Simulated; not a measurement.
# Mn_Al in AlN (F-43m), charge −1

Wanted: the geometry of Mn_Al at charge −1 in AlN (F-43m), and the states that it brings. We take a cell of 54 host atoms with 1 Al taken out and 1 Mn put in.

Calculated with an electronic-structure code; plane-wave PAW DFT, r2SCAN; relaxation and single points of a defect supercell at fixed charge in a uniform background.

In doubt: warnings of the run leave room for a lower electronic state, so energies may not be the lowest and differences between runs may mislead.

**1. The starting structure**

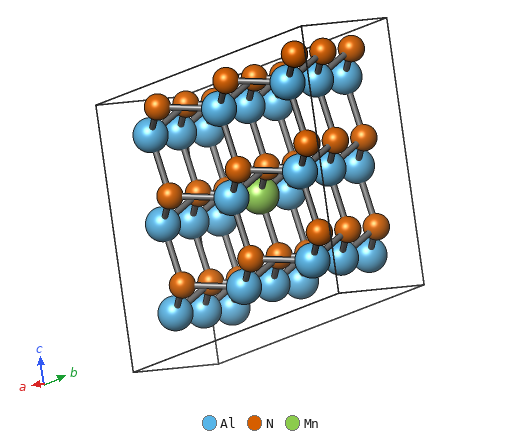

The cell as given, slightly off an axis (aluminium blue, nitrogen orange, manganese green).

The cell holds 54 atoms: 26 Al, 27 N and 1 Mn. Its edges and angles: a = 9.269 Å, b = 9.269 Å, c = 9.269 Å, α = 60.0°, β = 60.0°, γ = 60.0°. It derives from AlN (space group F-43m). Nearest the centre at fractional (0.333, 0.667, 0.667): Mn35 at 0.00 Å, N34 at 1.89 Å, N30 at 1.89 Å, N18 at 1.89 Å, N36 at 1.89 Å, Al23 at 3.09 Å, Al31 at 3.09 Å, Al5 at 3.09 Å. The cell carries charge −1.

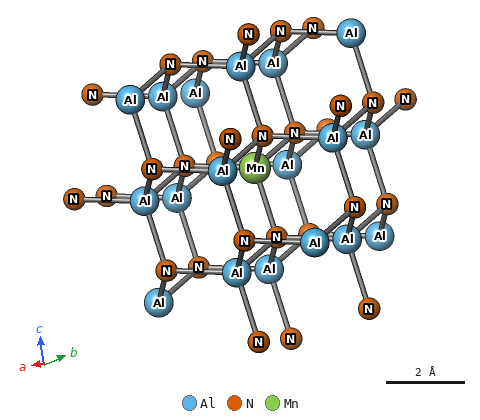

The atoms within 5 Å of the centre.

Structure file:

```xyz
54
Lattice="0.0000 6.5542 6.5542 6.5542 0.0000 6.5542 6.5542 6.5542 0.0000" Properties=species:S:1:pos:R:3 pbc="T T T"
Al    0.0000    0.0000    0.0000
N     1.0924    1.0924    1.0924
Al    2.1847    2.1847    0.0000
N     3.2771    3.2771    1.0924
Al    4.3695    4.3695    0.0000
N     5.4618    5.4618    1.0924
Al    2.1847    0.0000    2.1847
N     3.2771    1.0924    3.2771
Al    4.3695    2.1847    2.1847
N     5.4618    3.2771    3.2771
Al    6.5542    4.3695    2.1847
N     7.6466    5.4618    3.2771
Al    4.3695    0.0000    4.3695
N     5.4618    1.0924    5.4618
Al    6.5542    2.1847    4.3695
N     7.6466    3.2771    5.4618
Al    8.7389    4.3695    4.3695
N     9.8313    5.4618    5.4618
Al    0.0000    2.1847    2.1847
N     1.0924    3.2771    3.2771
Al    2.1847    4.3695    2.1847
N     3.2771    5.4618    3.2771
Al    4.3695    6.5542    2.1847
N     5.4618    7.6466    3.2771
Al    2.1847    2.1847    4.3695
N     3.2771    3.2771    5.4618
Al    4.3695    4.3695    4.3695
N     5.4618    5.4618    5.4618
Al    6.5542    6.5542    4.3695
N     7.6466    7.6466    5.4618
Al    4.3695    2.1847    6.5542
N     5.4618    3.2771    7.6466
Al    6.5542    4.3695    6.5542
N     7.6466    5.4618    7.6466
Mn    8.7389    6.5542    6.5542
N     9.8313    7.6466    7.6466
Al    0.0000    4.3695    4.3695
N     1.0924    5.4618    5.4618
Al    2.1847    6.5542    4.3695
N     3.2771    7.6466    5.4618
Al    4.3695    8.7389    4.3695
N     5.4618    9.8313    5.4618
Al    2.1847    4.3695    6.5542
N     3.2771    5.4618    7.6466
Al    4.3695    6.5542    6.5542
N     5.4618    7.6466    7.6466
Al    6.5542    8.7389    6.5542
N     7.6466    9.8313    7.6466
Al    4.3695    4.3695    8.7389
N     5.4618    5.4618    9.8313
Al    6.5542    6.5542    8.7389
N     7.6466    7.6466    9.8313
Al    8.7389    8.7389    8.7389
N     9.8313    9.8313    9.8313
```

Known beforehand: the electronic dielectric constant, 4.64, and the static one, 8.51, computed on the host (DFPT, PBEsol, on the r2SCAN cell), and a cell off the functional's own equilibrium shifts the ionic part.

The cell's shortest repeat is 9.3 Å.

Spin is on, and the cell's moment is fixed at 1 μB.

**2. Relaxing the atoms, r2SCAN**

Each atom starts 0.05 Å or so off its site in a random direction: a symmetric start keeps its symmetry, and would miss off-centre moves and Jahn–Teller distortions. Forces are taken at one point at (¼, ¼, ¼). The cell holds 1 electron more than the neutral one, with a uniform background that keeps it neutral on the whole. The electron count is odd, so at least one spin is unpaired; this run locks the moment at 1 μB.

A first try with fixed occupations did not converge (177 cycles in all, 6.3 min). This run has a Fermi–Dirac width of 0.01 eV.

The input, qm1_M1.relax_smeared/input.yaml:

```yaml
crystal:
  lattice:
    - [0.0, 6.55418986, 6.55418986]
    - [6.55418986, 0.0, 6.55418986]
    - [6.55418986, 6.55418986, 0.0]
  atoms:
    - { symbol: Al, position: [0.0, 0.0, 0.0] }
    - { symbol: "N", position: [0.08333333, 0.08333333, 0.08333333] }
    - { symbol: Al, position: [0.0, 0.0, 0.33333333] }
    - { symbol: "N", position: [0.08333333, 0.08333333, 0.41666667] }
    - { symbol: Al, position: [0.0, 0.0, 0.66666667] }
    - { symbol: "N", position: [0.08333333, 0.08333333, 0.75] }
    - { symbol: Al, position: [0.0, 0.33333333, 0.0] }
    - { symbol: "N", position: [0.08333333, 0.41666667, 0.08333333] }
    - { symbol: Al, position: [0.0, 0.33333333, 0.33333333] }
    - { symbol: "N", position: [0.08333333, 0.41666667, 0.41666667] }
    - { symbol: Al, position: [0.0, 0.33333333, 0.66666667] }
    - { symbol: "N", position: [0.08333333, 0.41666667, 0.75] }
    - { symbol: Al, position: [0.0, 0.66666667, 0.0] }
    - { symbol: "N", position: [0.08333333, 0.75, 0.08333333] }
    - { symbol: Al, position: [0.0, 0.66666667, 0.33333333] }
    - { symbol: "N", position: [0.08333333, 0.75, 0.41666667] }
    - { symbol: Al, position: [0.0, 0.66666667, 0.66666667] }
    - { symbol: "N", position: [0.08333333, 0.75, 0.75] }
    - { symbol: Al, position: [0.33333333, 0.0, 0.0] }
    - { symbol: "N", position: [0.41666667, 0.08333333, 0.08333333] }
    - { symbol: Al, position: [0.33333333, 0.0, 0.33333333] }
    - { symbol: "N", position: [0.41666667, 0.08333333, 0.41666667] }
    - { symbol: Al, position: [0.33333333, 0.0, 0.66666667] }
    - { symbol: "N", position: [0.41666667, 0.08333333, 0.75] }
    - { symbol: Al, position: [0.33333333, 0.33333333, 0.0] }
    - { symbol: "N", position: [0.41666667, 0.41666667, 0.08333333] }
    - { symbol: Al, position: [0.33333333, 0.33333333, 0.33333333] }
    - { symbol: "N", position: [0.41666667, 0.41666667, 0.41666667] }
    - { symbol: Al, position: [0.33333333, 0.33333333, 0.66666667] }
    - { symbol: "N", position: [0.41666667, 0.41666667, 0.75] }
    - { symbol: Al, position: [0.33333333, 0.66666667, 0.0] }
    - { symbol: "N", position: [0.41666667, 0.75, 0.08333333] }
    - { symbol: Al, position: [0.33333333, 0.66666667, 0.33333333] }
    - { symbol: "N", position: [0.41666667, 0.75, 0.41666667] }
    - { symbol: Mn, position: [0.33333333, 0.66666667, 0.66666667], spin: 1.0 }
    - { symbol: "N", position: [0.41666667, 0.75, 0.75] }
    - { symbol: Al, position: [0.66666667, 0.0, 0.0] }
    - { symbol: "N", position: [0.75, 0.08333333, 0.08333333] }
    - { symbol: Al, position: [0.66666667, 0.0, 0.33333333] }
    - { symbol: "N", position: [0.75, 0.08333333, 0.41666667] }
    - { symbol: Al, position: [0.66666667, 0.0, 0.66666667] }
    - { symbol: "N", position: [0.75, 0.08333333, 0.75] }
    - { symbol: Al, position: [0.66666667, 0.33333333, 0.0] }
    - { symbol: "N", position: [0.75, 0.41666667, 0.08333333] }
    - { symbol: Al, position: [0.66666667, 0.33333333, 0.33333333] }
    - { symbol: "N", position: [0.75, 0.41666667, 0.41666667] }
    - { symbol: Al, position: [0.66666667, 0.33333333, 0.66666667] }
    - { symbol: "N", position: [0.75, 0.41666667, 0.75] }
    - { symbol: Al, position: [0.66666667, 0.66666667, 0.0] }
    - { symbol: "N", position: [0.75, 0.75, 0.08333333] }
    - { symbol: Al, position: [0.66666667, 0.66666667, 0.33333333] }
    - { symbol: "N", position: [0.75, 0.75, 0.41666667] }
    - { symbol: Al, position: [0.66666667, 0.66666667, 0.66666667] }
    - { symbol: "N", position: [0.75, 0.75, 0.75] }
  host:
    repeats: [3, 3, 3]
    atoms:
      - { symbol: Al, position: [0.0, 0.0, 0.0] }
      - { symbol: "N", position: [0.25, 0.25, 0.25] }
total_charge: -1
basis:
  ecutwfc: 500
  xc_grid: 2
hamiltonian:
  xc: r2scan
  pseudopotentials: { kind: paw, paw: { folder: soft_1 } }
kpoints:
  mp_grid: { grid: [1, 1, 1], shift: [0.25, 0.25, 0.25] }
magnetization:
  spin_polarized: true
  initial_magnetization: 1
  spin_locking: { lock_magnetization: hard }
scf:
  occupations: { method: fermi_dirac, width: 0.01 }
  max_iter: 80
output:
  forces: true
  charged_corrections:
    epsilon: 4.64
    static_epsilon: 8.51
    defect_position: [0.333333, 0.666667, 0.666667]
relax:
  f_tol: 0.02
  max_steps: 80
  random_displacement: { amplitude: 0.05, seed: 6202 }
checkpoint:
  write: "../qm1_M1.relax_smeared.run"
  compress: false
  write_wavefunctions: true
  write_every: 100000
```

Started as:

```console
$ dft run input.yaml --threads 4 --pin off --max-ram 7536MiB --backend cpu --events-out ev --progress --plain --runs-dir out
```

Numbers of over 12 decimals in the logs are rounded to 6 here.

Log:

```text
[... repeated set-up lines and file paths are left out, and long positions are rounded to six places ...]
Warning: This run holds its total moment fixed (magnetization.spin_locking.lock_magnetization: hard) and mixes its density by anderson or broyden (scf.mixing.algorithm, typed or taken by auto). [...]
Engine: dft, aarch64-unknown-linux-gnu
Pseudopotentials: kind: paw
Pseudopotential: Al, paw, valence charge 3, recommended cutoff 500 eV (meta_gga), soft_1/Al.paw
Pseudopotential: N, paw, valence charge 5, recommended cutoff 500 eV (meta_gga), soft_1/N.paw
Pseudopotential: Mn, paw, valence charge 15, recommended cutoff 500 eV (meta_gga), soft_1/Mn.paw
Functional definition: r2SCAN
  parameter k0 = 0.174
  parameter k1 = 0.065
  parameter a1 = 4.9479
  exchange = r2scan_x(k0 = k0, k1 = k1, a1 = a1)
  correlation = r2scan_c
Crystal: 54 atoms, lattice volume = 563.102 Å³
Basis set: ecut = 500 eV, 14331 PW (Γ), exchange–correlation on 144×144×144 points (8 copies of the dense FFT grid, shifted against one another)
Bands: 169, of which v1, the nominal top of the filled ones, is band 115 counted from 1 (114 counted from 0)
Symmetry: 1 space group operations
k-points: 1
Non-local potential: Al, projectors of the file, l = 0: 2, l = 1: 2, l = 2: 1
Non-local potential: N, projectors of the file, l = 0: 2, l = 1: 2, l = 2: 1
Non-local potential: Mn, projectors of the file, l = 0: 3, l = 1: 2, l = 2: 3, l = 3: 1
PAW form: soft (Blöchl's): semilocal exchange-correlation on the pseudo side does not see the compensation charge
PAW frozen core: Al, regenerated for the run's functional (the file was generated under x = pbe(κ = 0.804, μ = 0.219515), c = pbe(β = 0.066725))
PAW frozen core: N, regenerated for the run's functional (the file was generated under x = pbe(κ = 0.804, μ = 0.219515), c = pbe(β = 0.066725))
PAW frozen core: Mn, regenerated for the run's functional (the file was generated under x = pbe(κ = 0.804, μ = 0.219515), c = pbe(β = 0.066725))
PAW one-centre angular grid: Al, 302 points (default); XC on 160 Gauss nodes
PAW one-centre angular grid: N, 302 points (default); XC on 160 Gauss nodes
PAW one-centre angular grid: Mn, 590 points (default); XC on 160 Gauss nodes
Initial density: superposition of atomic densities (chi_scale 0.1, normalization cell, long waves kept (reshape's long-wave potential 0.30 eV rms))
Starting moments: Σ|m| = 1 μB on 1 of 54 sites
Initial wavefunctions: pseudopotential atomic-orbital guess
Functional: x = r2scan, c = r2scan; τ floored in thin density (d = 2e-4 eV/Å³)
SCF iter   1: F=—  HF=-28435.606267 eV  |F-HF|=—  |Δ(HF+E_count)|=         —  Δρ=6.98e-2 (↑6.98e-2 ↓6.90e-2)  dr2=1.36e2  dr2_τ=3.54e0  dr2_m=8.03e-1  M=1.000 μB ∫|m|=1.585 μB  β_m=1.00  ethr=3.10e-3  ⟨swp⟩=6.0  Hψ=1444  notcnv=0  defer=46
preconditioner: auto → Resta (q_TF=auto, 2.348 Å⁻¹)  ε∞=3.5  [insulator: Δε(μ)=0.288 eV  Ē_g=14.657 eV  σ=0.010 eV  W_gap=1.00  n_scr=136 (ndim 8)  ℏωp=23.3 eV  f_vac=0.000  D(μ)=0.00/eV (n_scr^D=0)  ε∞_Penn≈3.5]
spin=Collinear: Resta preconditioning applied to the charge; magnetization (m = ρ↑ − ρ↓) channel mixes plain (no charge-response kernel on spin).
SCF iter   2: F=—  HF=-28414.514777 eV  |F-HF|=—  |Δ(HF+E_count)|=    2.11e1  Δρ=3.57e-2 (↑3.54e-2 ↓3.57e-2)  dr2=3.81e1  dr2_τ=2.56e-1  dr2_m=3.93e-2  M=1.000 μB ∫|m|=1.937 μB  β_m=1.00  ethr=3.10e-3  ⟨swp⟩=3.0  Hψ=645  notcnv=0  defer=96  κ⁻¹=1.0e0(r=1)
SCF iter   3: F=—  HF=-28411.178561 eV  |F-HF|=—  |Δ(HF+E_count)|=    3.34e0  Δρ=1.81e-2 (↑1.81e-2 ↓1.80e-2)  dr2=4.59e0  dr2_τ=4.94e-2  dr2_m=3.76e-2  M=1.000 μB ∫|m|=2.148 μB  β_m=1.00  ethr=3.10e-3  ⟨swp⟩=3.0  Hψ=635  notcnv=0  defer=96  κ⁻¹=6.0e-2(r=2)
SCF iter   4: F=—  HF=-28411.806105 eV  |F-HF|=—  |Δ(HF+E_count)|=   6.28e-1  Δρ=1.19e-2 (↑1.19e-2 ↓1.18e-2)  dr2=1.68e0  dr2_τ=2.28e-2  dr2_m=5.20e-3  M=1.000 μB ∫|m|=2.119 μB  β_m=1.00  ethr=2.01e-3  ⟨swp⟩=2.0  Hψ=408  notcnv=0  defer=96  κ⁻¹=6.6e-3(r=3)
SCF iter   5: F=—  HF=-28411.959524 eV  |F-HF|=—  |Δ(HF+E_count)|=   1.53e-1  Δρ=3.09e-3 (↑3.09e-3 ↓2.63e-3)  dr2=1.00e-1  dr2_τ=1.59e-3  dr2_m=4.10e-3  M=1.000 μB ∫|m|=2.056 μB  β_m=1.00  ethr=7.32e-4  ⟨swp⟩=2.5  Hψ=580  notcnv=0  defer=96  κ⁻¹=1.8e-3(r=4)
SCF iter   6: F=—  HF=-28412.865727 eV  |F-HF|=—  |Δ(HF+E_count)|=         —  Δρ=9.62e-3 (↑9.62e-3 ↓5.91e-3)  dr2=1.32e-1  dr2_τ=6.73e-3  dr2_m=2.52e-1  M=1.000 μB ∫|m|=1.997 μB  β_m=1.00  ethr=4.38e-5  ⟨swp⟩=2.0  Hψ=632  notcnv=0  defer=96
Mixer restart at iter 6: flushing history
SCF iter   7: F=—  HF=-28412.257803 eV  |F-HF|=—  |Δ(HF+E_count)|=   6.08e-1  Δρ=4.43e-3 (↑4.43e-3 ↓4.12e-3)  dr2=4.50e-1  dr2_τ=2.11e-3  dr2_m=5.17e-3  M=1.000 μB ∫|m|=2.097 μB  β_m=1.00  ethr=2.18e-5  ⟨swp⟩=5.0  Hψ=831  notcnv=0  defer=96
SCF iter   8: F=—  HF=-28412.253039 eV  |F-HF|=—  |Δ(HF+E_count)|=   4.76e-3  Δρ=1.14e-3 (↑9.96e-4 ↓1.14e-3)  dr2=1.52e-2  dr2_τ=4.19e-4  dr2_m=2.38e-3  M=1.000 μB ∫|m|=2.117 μB  β_m=1.00  ethr=2.18e-5  ⟨swp⟩=4.0  Hψ=661  notcnv=0  defer=96  κ⁻¹=1.0e0(r=1)
SCF iter   9: F=—  HF=-28412.457371 eV  |F-HF|=—  |Δ(HF+E_count)|=         —  Δρ=3.67e-3 (↑3.67e-3 ↓3.17e-3)  dr2=1.88e-2  dr2_τ=1.27e-3  dr2_m=4.82e-2  M=1.000 μB ∫|m|=2.156 μB  β_m=1.00  ethr=6.66e-6  ⟨swp⟩=2.5  Hψ=582  notcnv=0  defer=96
[...]
NSCF: frozen V_eff on 1 k-points
the band table was solved once a step of the walk had ended and its energy, with any forces and stress, was formed, with the checks that follow a solve (1741 applications of the Hamiltonian). They found nothing against the state; [...]
iter 1 solved again at ethr=4.15e-12 eV; its pass at ethr=3.10e-3 eV (dr2=9.50e-9 eV) is discarded
SCF iter   1: F=—  HF=-28414.884774 eV  |F-HF|=—  |Δ(HF+E_count)|=         —  Δρ=2.09e-6 (↑1.00e-6 ↓2.09e-6)  dr2=9.74e-9  dr2_τ=2.68e-10  dr2_m=8.87e-9  M=1.000 μB ∫|m|=2.507 μB  β_m=1.00  ethr=4.15e-12  ⟨swp⟩=2.0  Hψ=1022  notcnv=0
SCF iter   2: F=—  HF=-28414.884775 eV  |F-HF|=—  |Δ(HF+E_count)|=   5.75e-8  Δρ=1.87e-6 (↑9.18e-7 ↓1.87e-6)  dr2=8.11e-9  dr2_τ=1.94e-10  dr2_m=6.77e-9  M=1.000 μB ∫|m|=2.507 μB  β_m=1.00  ethr=4.15e-12  ⟨swp⟩=2.0  Hψ=567  notcnv=0  κ⁻¹=1.0e0(r=1)
SCF iter   3: F=-28414.884775 eV  HF=-28414.884775 eV  |F-HF|=9.74e-8  |Δ(HF+E_count)|=   8.10e-8  Δρ=1.06e-6 (↑8.97e-7 ↓1.06e-6)  dr2=1.04e-8  dr2_τ=6.00e-11  dr2_m=3.09e-10  M=1.000 μB ∫|m|=2.507 μB  ethr=3.54e-12  ⟨swp⟩=1.0  Hψ=1140  notcnv=0
SCF 9 converged in 3 iterations: F = -28414.884775 eV  dr2 = 1.04e-8
NSCF: frozen V_eff on 1 k-points
the band table was solved once a step of the walk had ended and its energy, with any forces and stress, was formed, with the checks that follow a solve (1329 applications of the Hamiltonian). They found nothing against the state; [...]
SCF converged after 3 iterations
Stability not checked: this state was not tested for a lower state beside it, because the mixer in use, unlike msr1, does not test its closes by its own steps (another_mixer; see scf.mixing.algorithm and scf.lower_state_search)
Magnetization: 1.0000 μB (115.0000 up, 114.0000 down)
Absolute magnetization: 2.9527 μB (∫|ρ↑−ρ↓|, with the PAW one-centre terms)
Spin contamination: 1.9450 ħ² per cell (⟨S²⟩ above its minimum at these occupations)
Per-site moments (μB) at R_I (Å): [(7.133065402742924e-5, 0.778432), (-1.2538533081484326e-6, 0.780717), (-0.000162816, 0.778506), [... 51 left out ...]
Free energy (F): -28414.884775 eV
Harris-Foulkes:  -28414.884775 eV  (|F-HF|=9.74e-8)
Internal energy: -28414.884775 eV  (E = F + TS)
E sigma→0 (E₀):  -28414.884775 eV
Fermi energy:    10.343689 (↑ 10.224296, ↓ 10.459147) eV
--- Per-component energies (eV) ---
  E_band       = 12.847962
  E_kinetic    = 4575.287173
  E_local      = -9117.268601  (includes V_loc(G=0)·N_el)
  E_nonlocal   = 1634.047630
  E_hartree    = 3543.849169
  E_xc         = -2676.600863
  E_vxc        = -3315.260541  (∫ρ·V_xc dr)
  E_paw        = -17201.915530  (= ΣΔE_a)
  E_vpaw       = -1031.462488  (= ΣTr[D̂ρ^β])
  E_aug_tail   = -0.000089  (compensation charges beyond the density's cutoff)
  E_vtau       = 179.810939  (kinetic-family band-sum trace: ∫τ·v_τ [+ j·A + Jᵃ·Aᵃ] dr)
  E_ewald      = -9169.639562
  E_core_change = -2.644103  (= ΣΔE_core)
  E_smearing   = -0.000000  (= −TS)
  E_closure    = -0.000000  (closes the sum)
  E_deformation_potential = -17.354668  (in the stress; not in F)
  Σ components = -28414.884775   (vs F -28414.884775, Δ=0.00e0)
--- Forces (eV/Å), atoms counted from 1 ---
  atom   1  Al    -0.00338636    -0.00061777     0.00431562
  atom   2  N     -0.00196899    -0.00242800     0.00298419
  [... 2 atoms left out ...]
  atom   5  Al     0.00738409     0.00777384     0.00171682
  [... 7 atoms left out ...]
  atom  13  Al    -0.00592616     0.01063790     0.00430652
  [... 4 atoms left out ...]
  atom  18  N     -0.00224183     0.01239043     0.00414391
  [... 4 atoms left out ...]
  atom  23  Al     0.00923258    -0.00149382    -0.01030751
  [... 6 atoms left out ...]
  atom  30  N      0.00731535    -0.00665771     0.00187995
  atom  31  Al    -0.00268250    -0.00775906    -0.01019386
  [... 2 atoms left out ...]
  atom  34  N      0.00754563     0.01016009    -0.00482215
  atom  35  Mn    -0.00417658     0.00361844    -0.00053622
  atom  36  N     -0.00035453    -0.00218097    -0.00578839
  [... 16 atoms left out ...]
  atom  53  Al     0.00363987     0.00318656    -0.00940800
  [... 1 atom left out ...]
  max |Σ_I F_I| component: 4.45e-3 eV/Å
--- Charged-cell corrections in eV (Makov–Payne, q = -1.000 e, ε = 8.510) ---
  F (periodic)     = -28414.884775  (uncorrected; the corrections below are reported, never added to it)
  E_corr1          = +0.295917  (monopole, q²α_M/2εL)
  F Makov-Payne    = -28414.588858  (F + E_corr1; no measured alignment; for a localised charge, not one spread in a band: unchecked)
  no potential alignment in this run, which stands beside a crystal: run the host's input off dft write-host-input, and read the two finished runs by dft place-levels (neither reads a slab, a wire or a sheet, whose cell leaves a vacuum)
--- Band table (eV) ---
  k-point 0 ↑: bands = ["-72.7207", "-40.4642", "-40.4260", "-40.0947", [... 161 left out ...] "18.1085", "18.1431", "18.1465", "18.6127"]
  k-point 0 ↓: bands = ["-71.2815", "-38.9804", "-38.9596", "-38.7585", [... 161 left out ...] "18.1283", "18.1383", "18.1592", "18.6268"]
--- Relaxed structure (8 steps of the walk, 7 accepted, 0 SCFs on fresh bases) ---
  F+E_penalty+E_count = -28414.88477448 eV   max|allowed force component| = 1.350e-2 eV/Å
  atoms:
    - { symbol: Al, position: [-0.000165, -8.934129425005379e-5, -0.000334] }
    - { symbol: N, position: [0.082977, 0.083846, 0.083528] }
    [... 2 atoms left out ...]
    - { symbol: Al, position: [-0.000579, -0.000112, 0.666444] }
    [... 7 atoms left out ...]
    - { symbol: Al, position: [-0.000411, 0.667281, -0.000732] }
    [... 4 atoms left out ...]
    - { symbol: N, position: [0.066303, 0.756266, 0.755009] }
    [... 4 atoms left out ...]
    - { symbol: Al, position: [0.333621, -0.000310, 0.666643] }
    [... 6 atoms left out ...]
    - { symbol: N, position: [0.422249, 0.400466, 0.754983] }
    - { symbol: Al, position: [0.333248, 0.667218, -0.000591] }
    [... 2 atoms left out ...]
    - { symbol: N, position: [0.421086, 0.755085, 0.401975] }
    - { symbol: Mn, position: [0.329288, 0.663528, 0.677967] }
    - { symbol: N, position: [0.422215, 0.756167, 0.755480] }
    [... 16 atoms left out ...]
    - { symbol: Al, position: [0.665740, 0.667557, 0.666652] }
    [... 1 atom left out ...]
```

Wall time 7.7 min (4 threads of Arm Neoverse V1, shared host); peak memory 2 GiB; 30 min of CPU time.

[end of part 1 of 2]

[Logs are printed without paths, hosts, clocks, repeated set-up lines and the standing remarks that a program may print on its own settings, such as how far it seeks lower states.]

[Hosts, paths, dates, database ids (printed as entryN), source tags and the programs' standing remarks are cut or masked in the printed files.]

[A defect's name tells the site on which it was built; relaxed atoms can leave that site.]

[For some hosts the program warned that the k-mesh of the response run may be too coarse for force constants and the static dielectric constant; such warnings are not shown here.]
